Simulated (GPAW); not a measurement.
# Na K ELNES/XANES of NaYS2 (R-3m) from DFT, part 2 of 3

How does the Na K edge of NaYS2 (R-3m) move when the bonds are compressed or stretched?

GPAW 26.7.0; X-ray absorption from dipole matrix elements to empty bands, plane-wave PAW LDA.

So far. Step 2 (Ground state of the crystal): The mesh shows a gap of 2.16 eV, so the hole is first treated in a charged cell, without the excited electron.

## 4. Spectrum with FCH, Na atom 4

The holes are 6.9 Å apart. In GPAW the data set carries the hole's charge, so charge=0 means a charged cell and charge=-1 a neutral one. The excited electron is left out and a uniform background balances the charge. After the field has converged, empty bands are computed with the density fixed and the dipole matrix elements are summed.

The absorber has 6 S at 2.91 Å (octahedral, site symmetry -3m).

Contents of xas.py:

```python
import numpy as np
from ase import Atoms
from ase.parallel import parprint, paropen
from gpaw import GPAW, PW, FermiDirac, Mixer, MixerDif, setup_paths
from gpaw.test import gen
setup_paths.insert(0, '.')
gen('Na', name='fch1s', xcname='LDA', corehole=(1, 0, 1), write_xml=True)
from gpaw.mpi import world
world.barrier()

atoms = Atoms('Y3S6Na3',
    cell=[[0, 6.85961402, 0],
     [5.9406, 3.42980701, 0],
     [-1.9802, -1.143269, -6.62233333]],
    scaled_positions=[[0, 0.5, 0.5],
     [0.33333333, 0.83333333, 0.5],
     [0.66666667, 0.16666667, 0.5],
     [0, 0.2426, 0.7278],
     [0.33333333, 0.57593333, 0.7278],
     [0.66666667, 0.90926667, 0.7278],
     [0, 0.7574, 0.2722],
     [0.33333333, 0.09073333, 0.2722],
     [0.66666667, 0.42406667, 0.2722],
     [0, 0, 0],
     [0.33333333, 0.33333333, 0],
     [0.66666667, 0.66666667, 0]],
    pbc=True)
atoms.calc = calc = GPAW(legacy_gpaw=True, mode=PW(500), xc='LDA', setups={9: 'fch1s'},
    kpts={'size': (2, 2, 2), 'gamma': True}, occupations=FermiDirac(0.02),
    charge=0, mixer=Mixer(0.1, 5, 50), maxiter=150,
    convergence={'density': 0.0001}, txt='scf.txt')
energy = atoms.get_potential_energy() + calc.get_reference_energy()
ef = calc.get_fermi_level()
out = dict(energy=energy, fermi=ef, forces=atoms.get_forces().tolist())
parprint(f'all-electron energy {energy:.4f} eV, Fermi level {ef:.4f} eV')
ev = np.array([[calc.get_eigenvalues(k, s) for k in range(len(calc.get_ibz_k_points()))] for s in range(calc.get_number_of_spins())])
out['homo'], out['lumo'], out['counts'] = ev[ev < ef].max(), ev[ev > ef].min(), sorted(set((ev < ef).sum((0, 2)).tolist()))
out['filled'] = (ev[:, 0] < ef).sum(1).tolist()

from ase.units import Ha
from gpaw.xas import dipole_matrix_elements
nb = int(calc.get_number_of_electrons() / 2) + 178
top, nb = nb, nb + 8 + nb // 12
nscf = calc.fixed_density(kpts={'size': (3, 3, 3), 'gamma': True}, nbands=nb,
    convergence={'bands': top, 'eigenstates': 1e-5}, maxiter=60, txt='nscf.txt')
cell = atoms.cell.array
ops = [cell.T @ U.T @ np.linalg.inv(cell.T) for U in nscf.wfs.kd.symmetry.op_scc]
filled = [45]  # bands filled in the ground state, by spin
E = np.arange(-6, 34, 0.1)
fwhm = np.interp(E, [4, 25], [0.9, 3.5])
Y, X, zero, highest = 0, 0, 1e9, 1e9
for spin in range(nscf.get_number_of_spins()):
    wfs = nscf.wfs
    A = dipole_matrix_elements(wfs.setups[9])
    eps = np.zeros((wfs.kd.nibzkpts, nb))
    d = np.zeros((3, A.shape[1], wfs.kd.nibzkpts, nb), complex)
    for kpt in wfs.kpt_u:
        if kpt.s == spin and 9 in kpt.P_ani:
            eps[kpt.k] = kpt.eps_n * Ha
            d[:, :, kpt.k] = (kpt.weight * wfs.nspins / 2) ** 0.5 * np.inner(A, kpt.P_ani[9])
    world.sum(eps)
    world.sum(d)
    T = np.einsum('amkn,bmkn->abkn', d, d.conj()).real
    T = sum(np.einsum('ai,ijkn,bj->abkn', R, T, R) for R in ops) / len(ops)
    empty = np.ones_like(eps, bool) & (np.arange(nb) >= filled[spin])
    zero, highest = min(zero, eps[empty].min()), min(highest, eps[:, top - 1].min())
    lines = [(eps, T, empty)] if spin == 0 else lines + [(eps, T, empty)]
for eps, T, empty in lines:
    f = np.einsum('aakn->akn', T).reshape(3, -1)
    x = eps.ravel() - zero
    w = np.interp(x, E, fwhm) / 2.35482
    g = np.exp(-0.5 * ((E[:, None] - x) / w) ** 2) / (w * (2 * np.pi) ** 0.5)
    Y = Y + (f * empty.ravel()) @ g.T
    X = X + (f * ~empty.ravel()) @ g.T
out.update(E=E.round(2).tolist(), xas=Y.tolist(), xes=X.tolist(), zero=zero, valid=highest - zero, nk=len(eps), nb=nb)
for i in range(0, len(E), 10):
    parprint(f'{E[i]:7.2f}', *(f'{v:10.3e}' for v in Y[:, i]))
import json
with paropen('out.json', 'w') as f:
    json.dump(out, f)
```

On the command line:

```
$ OMP_NUM_THREADS=1 mpirun -n 2 gpaw python xas.py
```

Numbers of over 12 decimals in the logs are rounded to 6 here.

Log:

```text
Input parameters:
  convergence: {density: 0.0001}
  kpts: {gamma: True,
         size: (2, 2, 2)}
  maxiter: 150
  mixer: {backend: pulay,
          beta: 0.1,
          method: separate,
          nmaxold: 5,
          weight: 50}
  mode: {ecut: 500.0,
         name: pw}
  occupations: {fixmagmom: False,
                name: fermi-dirac,
                width: 0.02}
  setups: {9: fch1s}

Initialize ...

[... PAW data sets ...]

Reference energy: -353023.580083  # eV

Spin-paired calculation

[... convergence settings ...]
Symmetries present (total): 2
  [... symmetry matrices ...]

8 k-points: 2 x 2 x 2 Monkhorst-Pack grid + [1/4,1/4,1/4]
8 k-points in the irreducible part of the Brillouin zone
       k-points in crystal coordinates                weights
   0:     0.00000000    0.00000000    0.00000000          1/8
   1:     0.00000000    0.00000000    0.50000000          1/8
   2:     0.00000000    0.50000000    0.00000000          1/8
   3:     0.00000000    0.50000000    0.50000000          1/8
   4:     0.50000000    0.00000000    0.00000000          1/8
   5:     0.50000000    0.00000000    0.50000000          1/8
   6:     0.50000000    0.50000000    0.00000000          1/8
   7:     0.50000000    0.50000000    0.50000000          1/8

Wave functions: Plane wave expansion
  Cutoff energy: 500.000 eV
  Number of coefficients (min, max): 6826, 6891
  Pulay-stress correction: 0.000000 eV/Ang^3 (de/decut=0.000000)
  Using FFTW library
  Wavefunction extrapolation:
    Improved wavefunction reuse through dual PAW basis

Occupation numbers: Fermi-Dirac:
  width: 0.0200  # eV

Eigensolver
   Davidson(niter=2)

Densities:
  Coarse grid: 36*36*40 grid
  Fine grid: 72*72*80 grid
  Total Charge: 1.000000

Density mixing:
  Method: separate
  Backend: pulay
  Linear mixing parameter: 0.1
  old densities: 5
  Width of damping distribution: 1.1
  Damping of long wavelength oscillations: 50

[... Hamiltonian set-up ...]
Number of atoms: 12
Number of atomic orbitals: 84
Number of bands in calculation: 58
Number of valence electrons: 90
Bands to converge: occupied

... initialized

Initializing position-dependent things.

Density initialized from atomic densities
Creating initial wave functions:
  58 bands from LCAO basis set

                      Na

              Na
                S
       Na
         SY        SY
                      S

             YS

       S

Atomic positions and initial magnetic moments

Positions:
   0 Y      1.980200    1.143269   -3.311167    ( 0.0000,  0.0000,  0.0000)
   1 Y      3.960400    4.573076   -3.311167    ( 0.0000,  0.0000,  0.0000)
   2 Y      0.000000    4.573076   -3.311167    ( 0.0000,  0.0000,  0.0000)
   3 S      0.000000    0.000000   -4.819734    ( 0.0000,  0.0000,  0.0000)
   4 S      1.980200    3.429807   -4.819734    ( 0.0000,  0.0000,  0.0000)
   5 S      3.960400    6.859614   -4.819734    ( 0.0000,  0.0000,  0.0000)
   6 S      3.960400    2.286538   -1.802599    ( 0.0000,  0.0000,  0.0000)
   7 S     -0.000000    2.286538   -1.802599    ( 0.0000,  0.0000,  0.0000)
   8 S      1.980200    5.716345   -1.802599    ( 0.0000,  0.0000,  0.0000)
   9 Na     0.000000    0.000000    0.000000    ( 0.0000,  0.0000,  0.0000)
  10 Na     1.980200    3.429807    0.000000    ( 0.0000,  0.0000,  0.0000)
  11 Na     3.960400    6.859614    0.000000    ( 0.0000,  0.0000,  0.0000)

Unit cell:
           periodic     x           y           z      points  spacing
  1. axis:    yes    0.000000    6.859614    0.000000    36     0.1650
  2. axis:    yes    5.940600    3.429807    0.000000    36     0.1581
  3. axis:    yes   -1.980200   -1.143269   -6.622333    40     0.1656

  Lengths:   6.859614   6.859614   7.005966
  Angles:  109.048605  99.391818  60.000000

Effective grid spacing dv^(1/3) = 0.1733

iter:   1   -87.496431
iter:   2   -85.982024   -1.34  -1.10
iter:   3   -84.389785   -0.75  -1.19
iter:   4   -84.354495   -2.26  -1.46
iter:   5   -84.343579   -1.91  -1.52
iter:   6   -84.436042   -1.73  -1.92
iter:   7   -84.307774   -2.39  -1.93
iter:   8   -84.306556   -4.00  -2.64
iter:   9   -84.308032c  -3.82  -2.88
iter:  10   -84.305648c  -3.72  -2.78
iter:  11   -84.305600c  -5.35  -3.50
iter:  12   -84.305599c  -6.38  -3.66
iter:  13   -84.305595c  -6.34  -3.74
iter:  14   -84.305600c  -6.08  -3.85
iter:  15   -84.305601c  -5.82  -3.91
iter:  16   -84.305591c  -6.64  -3.96
iter:  17   -84.305591c  -7.16  -4.44c
iter:  18   -84.305591c  -7.84c -4.64c

Converged after 18 iterations.

Dipole moment: (0.000000, 0.000000, -0.000000) |e|*Ang

Energy contributions relative to reference atoms: (reference = -353023.580083)

Kinetic:        +21.510625
Potential:      -44.837110
External:        +0.000000
XC:             -60.541697
Entropy (-ST):   +0.000000
Local:           -0.437409
SIC:             +0.000000
--------------------------
Free energy:    -84.305591
Extrapolated:   -84.305591

Showing only first 2 kpts
 Kpt  Band  Eigenvalues  Occupancy
  0    43      3.64783    2.00000
  0    44      3.64954    2.00000
  0    45      6.50084    0.00000
  0    46      7.08395    0.00000

  1    43      3.53846    2.00000
  1    44      3.54028    2.00000
  1    45      7.11826    0.00000
[...]
Fermi level: 4.48277

Gap: 2.108 eV
Transition (v -> c):
  (s=0, k=0, n=44, [0.00, 0.00, 0.00]) -> (s=0, k=3, n=45, [0.00, 0.50, 0.50])
Direct/indirect transitions are different
Direct gap: 2.552 eV
Transition at: (s=0, k=3, n=44, [0.00, 0.50, 0.50])

Forces in eV/Ang:
  0 Y     0.00000    0.00000    0.00000
  1 Y     0.01007   -0.01744   -0.00000
  2 Y    -0.01007    0.01744    0.00000
  3 S    -0.42841   -0.24734   -0.24153
  4 S     0.43184   -0.24067   -0.23397
  5 S     0.00750    0.49432   -0.23397
  6 S     0.42841    0.24734    0.24153
  7 S    -0.00750   -0.49432    0.23397
  8 S    -0.43184    0.24067    0.23397
  9 Na    0.00000    0.00000    0.00000
 10 Na    0.00091   -0.00157   -0.00000
 11 Na   -0.00091    0.00157    0.00000
Scalar-relativistic atomic LDA calculation for Na (Sodium, Z=11)
Core hole in 1s state (1s occupation: 1.0)
450 radial gridpoints.
|------------------------------------------------|
|------------------------------------------------|
[... the atom generator's iteration count ...]

Energy contributions:
-------------------------
Kinetic:     +121.598735
XC:           -10.904363
Potential:   -232.518379
-------------------------
Total:       -121.824006

state      eigenvalue         ekin         rmax
-----------------------------------------------
1s^1.0 :   -41.898740    58.420191        0.092
2s^2.0 :    -3.051968     8.014323        0.573
2p^6.0 :    -2.078988     7.713186        0.480
3s^1.0 :    -0.412699     0.870779        2.410
3p^0.0 :    -0.267113     0.628259        2.891
-----------------------------------------------
(units: Bohr and Hartree)

Generating PAW setup
Kinetic energy of the core from tauc = 74.568592
Cutoffs:
rc(s)=2.270
rc(p)=2.300
rc(d)=2.340
rc(vbar)=2.330
rc(comp)=2.230
rc(nct)=2.340

Kinetic energy of the core states: 74.448837
Charge: 1.0
Core electrons: 3.0
Valence electrons: 7.0
Pseudo-core charge: 0.075315
Shape function alpha=2.011
Pseudo-electron charge 1.446913
state    eigenvalue         norm
--------------------------------
3s(1) :    -0.412699     1.033249
*s    :     0.587301
2p(6) :    -2.078988     0.056391
3p(0) :    -0.267113     0.997619
*d    :     0.000000
--------------------------------

Diagonalizing with gridspacing h=0.050

state   all-electron     PAW
-------------------------------
3s:      -0.412699    -0.412767
2p:      -2.078988    -2.079210
*d:                   -0.106617
*f:                   -0.023408
-------------------------------
all-electron energy -353107.8857 eV, Fermi level 4.4828 eV
[...]
31.00  5.839e-06  5.873e-06  5.763e-06
  32.00  5.643e-06  5.631e-06  5.642e-06
  33.00  5.558e-06  5.524e-06  5.544e-06
```

Elapsed: 5.8 min, on 2 MPI ranks of Arm Neoverse V2, shared host; peak memory 0.66 GiB.

The Na K spectrum, Na atom 4, full core hole (charged cell) (energy from the lowest empty level; intensity scaled to a mean of 1 over the first 20 eV; polarised curves are means over the symmetry-equivalent atoms):

| E (eV) | isotropic | ε ⊥ c | ε ∥ c |
| --- | --- | --- | --- |
| -2.0 | 0.00 | 0.00 | 0.00 |
| -0.5 | 0.00 | 0.00 | 0.00 |
| 1.0 | 0.11 | 0.14 | 0.05 |
| 2.5 | 1.37 | 1.19 | 1.72 |
| 4.0 | 1.91 | 2.10 | 1.53 |
| 5.5 | 1.44 | 1.28 | 1.75 |
| 7.0 | 1.37 | 1.27 | 1.57 |
| 8.5 | 0.97 | 0.96 | 0.99 |
| 10.0 | 0.93 | 1.08 | 0.63 |
| 11.5 | 0.93 | 0.94 | 0.92 |
| 13.0 | 0.81 | 0.82 | 0.80 |
| 14.5 | 0.75 | 0.79 | 0.66 |
| 16.0 | 0.85 | 0.77 | 1.02 |
| 17.5 | 0.77 | 0.64 | 1.03 |
| 19.0 | 0.73 | 0.71 | 0.77 |
| 20.5 | 0.67 | 0.73 | 0.57 |
| 22.0 | 0.56 | 0.61 | 0.46 |
| 23.5 | 0.56 | 0.57 | 0.54 |
| 25.0 | 0.57 | 0.58 | 0.57 |
| 26.5 | 0.53 | 0.56 | 0.47 |
| 28.0 | 0.51 | 0.55 | 0.41 |
| 29.5 | 0.52 | 0.55 | 0.46 |
| 31.0 | 0.52 | 0.52 | 0.51 |

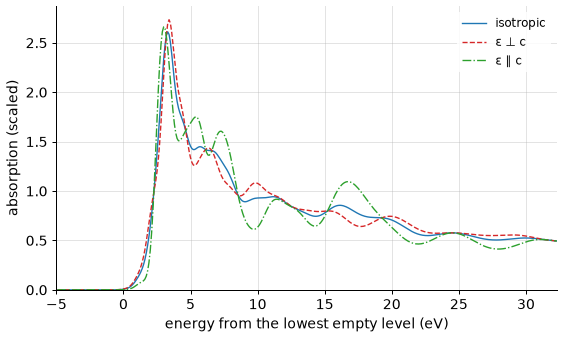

The Na K edge, Na atom 4, full core hole (charged cell): main maxima at 3.3 and 16.1 eV.

Main maxima below 24 eV (height): 3.3 eV (2.61) and 16.1 eV (0.86). A K edge sees empty p states on the absorber.

The hole costs E(hole) − E(ground) = 1070.49 eV, and the lowest empty level of the hole cell on the spectrum's mesh lies at 5.97 eV, which puts the zero at 1076.45 eV. One term is added: -11.92 eV, since the hole is spin-paired here and a spin-polarised one costs that much less in the free atom (computed apart). The photon energy is then 1064.53 eV. The tabulated edge of the element is 1070.8 eV. The functional and the charged cell's background leave an error in such absolute values: in the free atom LDA prices this hole 5.9 eV below PBE (computed apart), and PBE is itself good to a few eV.

## 5. Reference energy of the supercell

The cell changes for the next run, so it gets a reference energy of its own.

The cell differs from the one that the last finished run ended in (a 6.860 → 6.647 Å, b 6.860 → 6.647 Å, c 7.006 → 6.789 Å).

Contents of scf.py:

```python
import numpy as np
from ase import Atoms
from ase.parallel import parprint, paropen
from gpaw import GPAW, PW, FermiDirac, Mixer, MixerDif, setup_paths
from gpaw.test import gen
setup_paths.insert(0, '.')
gen('Na', name='nch1s', xcname='LDA', corehole=(1, 0, 0), write_xml=True)
from gpaw.mpi import world
world.barrier()

atoms = Atoms('Y3S6Na3',
    cell=[[0, 6.64732343, 0],
     [5.75675095, 3.32366171, 0],
     [-1.91891698, -1.10788724, -6.41738608]],
    scaled_positions=[[0, 0.5, 0.5],
     [0.33333333, 0.83333333, 0.5],
     [0.66666667, 0.16666667, 0.5],
     [0, 0.2426, 0.7278],
     [0.33333333, 0.57593333, 0.7278],
     [0.66666667, 0.90926667, 0.7278],
     [0, 0.7574, 0.2722],
     [0.33333333, 0.09073333, 0.2722],
     [0.66666667, 0.42406667, 0.2722],
     [0, 0, 0],
     [0.33333333, 0.33333333, 0],
     [0.66666667, 0.66666667, 0]],
    pbc=True)
atoms.calc = calc = GPAW(legacy_gpaw=True, mode=PW(500), xc='LDA', setups={9: 'nch1s'},
    kpts={'size': (2, 2, 2), 'gamma': True}, occupations=FermiDirac(0.02),
    charge=0, mixer=Mixer(0.1, 5, 50), maxiter=150,
    convergence={'density': 0.0001}, txt='scf.txt')
energy = atoms.get_potential_energy() + calc.get_reference_energy()
ef = calc.get_fermi_level()
out = dict(energy=energy, fermi=ef, forces=atoms.get_forces().tolist())
parprint(f'all-electron energy {energy:.4f} eV, Fermi level {ef:.4f} eV')
ev = np.array([[calc.get_eigenvalues(k, s) for k in range(len(calc.get_ibz_k_points()))] for s in range(calc.get_number_of_spins())])
out['homo'], out['lumo'], out['counts'] = ev[ev < ef].max(), ev[ev > ef].min(), sorted(set((ev < ef).sum((0, 2)).tolist()))
out['filled'] = (ev[:, 0] < ef).sum(1).tolist()
import json
with paropen('out.json', 'w') as f:
    json.dump(out, f)
```

On the command line:

```
$ OMP_NUM_THREADS=1 mpirun -n 2 gpaw python scf.py
```

Log:

```text
Input parameters:
  convergence: {density: 0.0001}
  kpts: {gamma: True,
         size: (2, 2, 2)}
  maxiter: 150
  mixer: {backend: pulay,
          beta: 0.1,
          method: separate,
          nmaxold: 5,
          weight: 50}
  mode: {ecut: 500.0,
         name: pw}
  occupations: {fixmagmom: False,
                name: fermi-dirac,
                width: 0.02}
  setups: {9: nch1s}

Initialize ...

[...]
3s(1) :    -0.103607     0.998378
*s    :     0.896393
2p(6) :    -1.059325     0.124958
3p(0) :    -0.028429     0.994890
*d    :     0.000000
--------------------------------

Diagonalizing with gridspacing h=0.050

state   all-electron     PAW
-------------------------------
3s:      -0.103607    -0.103618
2p:      -1.059325    -1.059594
*d:                    0.024976
*f:                    0.060628
-------------------------------
all-electron energy -354178.3904 eV, Fermi level 4.8910 eV
[key lines of the parts left out:]
Converged after 14 iterations.
Dipole moment: (-0.000000, -0.000000, -0.000000) |e|*Ang
Free energy:    -71.101789
Fermi level: 4.89096
```

Run time: 33 s. Hardware: 2 MPI ranks; peak memory 0.32 GiB; 66 s of CPU time.

Reference energy: -354178.390 eV with the cores included.

## 6. Spectrum with FCH, Na atom 4

Shorter bonds are expected to push antibonding states and scattering resonances up, and longer ones down; the cell is scaled to test that.

Changed against the first core-hole run: volume scale from 1 to 0.91.

Edit xas.py of step 4 so:

```diff
@@ -11,5 +11,5 @@
 atoms = Atoms('Y3S6Na3',
-    cell=[[0, 6.85961402, 0],
-     [5.9406, 3.42980701, 0],
-     [-1.9802, -1.143269, -6.62233333]],
+    cell=[[0, 6.64732343, 0],
+     [5.75675095, 3.32366171, 0],
+     [-1.91891698, -1.10788724, -6.41738608]],
     scaled_positions=[[0, 0.5, 0.5],
@@ -41,3 +41,3 @@
 from gpaw.xas import dipole_matrix_elements
-nb = int(calc.get_number_of_electrons() / 2) + 178
+nb = int(calc.get_number_of_electrons() / 2) + 164
 top, nb = nb, nb + 8 + nb // 12
```

On the command line:

```
$ OMP_NUM_THREADS=1 mpirun -n 2 gpaw python xas.py
```

Log:

```text
Input parameters:
  convergence: {density: 0.0001}
  kpts: {gamma: True,
         size: (2, 2, 2)}
  maxiter: 150
  mixer: {backend: pulay,
          beta: 0.1,
          method: separate,
          nmaxold: 5,
          weight: 50}
  mode: {ecut: 500.0,
         name: pw}
  occupations: {fixmagmom: False,
                name: fermi-dirac,
                width: 0.02}
  setups: {9: fch1s}

Initialize ...

[...]
*d    :     0.000000
--------------------------------

Diagonalizing with gridspacing h=0.050

state   all-electron     PAW
-------------------------------
3s:      -0.412699    -0.412767
2p:      -2.078988    -2.079210
*d:                   -0.106617
*f:                   -0.023408
-------------------------------
all-electron energy -353108.9733 eV, Fermi level 5.2956 eV
[...]
32.00  5.905e-06  5.940e-06  5.038e-06
  33.00  5.678e-06  5.715e-06  5.408e-06
[key lines of the parts left out:]
Converged after 17 iterations.
Dipole moment: (-0.000000, -0.000000, -0.000000) |e|*Ang
Free energy:    -85.393179
Fermi level: 5.29564
```

It took 4.9 min on 2 MPI ranks; peak memory 0.6 GiB.

| E (eV) | first run | this run |
| --- | --- | --- |
| -2.0 | 0.00 | 0.00 |
| -1.0 | 0.00 | 0.00 |
| 0.0 | 0.01 | 0.01 |
| 1.0 | 0.11 | 0.07 |
| 2.0 | 0.65 | 0.38 |
| 3.0 | 2.33 | 1.52 |
| 4.0 | 1.91 | 2.47 |
| 5.0 | 1.45 | 1.74 |
| 6.0 | 1.43 | 1.25 |
| 7.0 | 1.37 | 1.21 |
| 8.0 | 1.14 | 1.20 |
| 9.0 | 0.89 | 1.06 |
| 10.0 | 0.93 | 0.97 |
| 11.0 | 0.94 | 1.00 |
| 12.0 | 0.89 | 1.00 |
| 13.0 | 0.81 | 0.88 |
| 14.0 | 0.75 | 0.82 |
| 15.0 | 0.78 | 0.78 |
| 16.0 | 0.85 | 0.81 |
| 17.0 | 0.81 | 0.89 |
| 18.0 | 0.74 | 0.83 |
| 19.0 | 0.73 | 0.73 |
| 20.0 | 0.71 | 0.69 |
| 21.0 | 0.63 | 0.68 |
| 22.0 | 0.56 | 0.64 |
| 23.0 | 0.55 | 0.56 |
| 24.0 | 0.57 | 0.52 |
| 25.0 | 0.57 | 0.52 |
| 26.0 | 0.54 | 0.54 |
| 27.0 | 0.51 | 0.54 |
| 28.0 | 0.51 | 0.51 |
| 29.0 | 0.52 | 0.48 |
| 30.0 | 0.53 | 0.47 |
| 31.0 | 0.52 | 0.49 |
| 32.0 | 0.50 | 0.50 |

The scaled spectrum changes by 18 % r.m.s. A shift of +0.4 eV leaves 7 %. The highest intensity below 16 eV goes from 3.3 eV (2.61) to 3.8 eV (2.58).

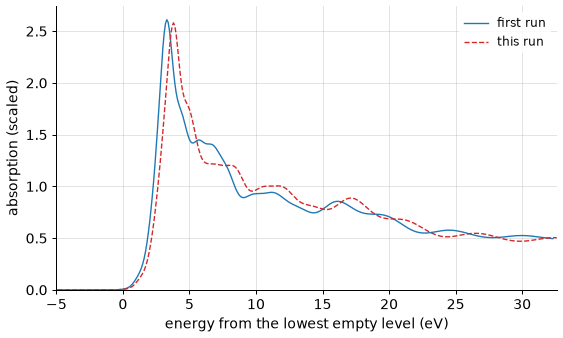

The effect of the change (volume scale from 1 to 0.91).

The photon energy of the zero moves by -0.34 eV.

## 7. Reference energy of the supercell

The cell changes for the next run, so it gets a reference energy of its own.

The cell differs from the one that the last finished run ended in (a 6.647 → 6.720 Å, b 6.647 → 6.720 Å, c 6.789 → 6.863 Å).

Edit scf.py of step 5 so:

```diff
@@ -11,5 +11,5 @@
 atoms = Atoms('Y3S6Na3',
-    cell=[[0, 6.64732343, 0],
-     [5.75675095, 3.32366171, 0],
-     [-1.91891698, -1.10788724, -6.41738608]],
+    cell=[[0, 6.7195826, 0],
+     [5.81932924, 3.3597913, 0],
+     [-1.93977641, -1.11993043, -6.48714574]],
     scaled_positions=[[0, 0.5, 0.5],
```

On the command line:

```
$ OMP_NUM_THREADS=1 mpirun -n 2 gpaw python scf.py
```

Log:

```text
Input parameters:
  convergence: {density: 0.0001}
  kpts: {gamma: True,
         size: (2, 2, 2)}
  maxiter: 150
  mixer: {backend: pulay,
          beta: 0.1,
          method: separate,
          nmaxold: 5,
          weight: 50}
  mode: {ecut: 500.0,
         name: pw}
  occupations: {fixmagmom: False,
                name: fermi-dirac,
                width: 0.02}
  setups: {9: nch1s}

Initialize ...

[...]
3s(1) :    -0.103607     0.998378
*s    :     0.896393
2p(6) :    -1.059325     0.124958
3p(0) :    -0.028429     0.994890
*d    :     0.000000
--------------------------------

Diagonalizing with gridspacing h=0.050

state   all-electron     PAW
-------------------------------
3s:      -0.103607    -0.103618
2p:      -1.059325    -1.059594
*d:                    0.024976
*f:                    0.060628
-------------------------------
all-electron energy -354178.4997 eV, Fermi level 4.6297 eV
[key lines of the parts left out:]
Converged after 15 iterations.
Dipole moment: (0.000000, 0.000000, 0.000000) |e|*Ang
Free energy:    -71.211173
Fermi level: 4.62970
```

Wall time 36 s (2 MPI ranks); peak memory 0.32 GiB.

Reference energy: -354178.500 eV with the cores included.

[end of part 2 of 3]

[Banner, clock and machine lines of the logs are left out without a mark of their own.]

[Logs are printed without paths, hosts, clocks, repeated set-up lines and the standing remarks that a program may print on its own settings, such as how far it seeks lower states.]

[Hosts, paths, dates, database ids (printed as entryN), source tags and the programs' standing remarks are cut or masked in the printed files.]

[Lists of maxima count a maximum above −3 eV only where it reaches 4 % of the highest in the window and stands out from its surroundings by 2 % of it (1.5 % where it reaches 55 %); shoulders and weaker maxima are passed over, and of the rest the first, up to two pre-edge ones and the few strongest are named.]
